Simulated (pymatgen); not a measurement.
# Powder pattern of PtSe₂

Sudovikovite (PtSe₂), trigonal, space group P3̄m1 (No. 164), with a = 3.724 Å and c = 5.062 Å. What is shown is a simulation from the crystal structure: neutrons of 1 Å, from 1° to 60°, kinematic theory, the atoms at rest. Lines under 2 % of the strongest are left out.

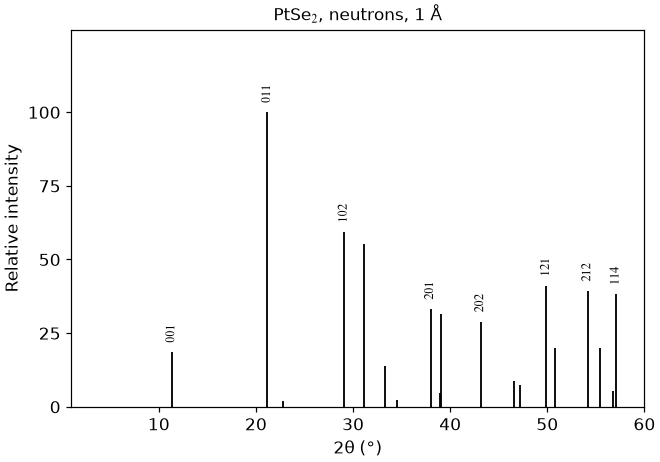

The strongest line is (011) at 2θ = 21.19°, which by Bragg's law belongs to a spacing of 2.720 Å. The next strongest, (102) at 29.09°, reaches 59 % of it. The first line, (001) at 11.34°, comes from the widest-spaced planes that reflect noticeably, 5.062 Å apart.

The nine strongest lines:

| 2θ (°) | d (Å) | hkl | planes | relative intensity |
| --- | --- | --- | --- | --- |
| 21.19 | 2.720 | 011 | 12 | 100 |
| 29.09 | 1.991 | 102 | 12 | 59 |
| 31.15 | 1.862 | 110 | 6 | 55 |
| 37.98 | 1.536 | 201 | 12 | 33 |
| 39.08 | 1.495 | 103 | 12 | 32 |
| 43.14 | 1.360 | 202 | 12 | 29 |
| 49.91 | 1.185 | 121 | 24 | 41 |
| 54.17 | 1.098 | 212 | 24 | 39 |
| 57.07 | 1.047 | 114 | 12 | 38 |

Cost of the run (pymatgen, neutron powder pattern, PtSe2): 1.5 s of wall time on 1 thread of Arm Neoverse V1, shared host.
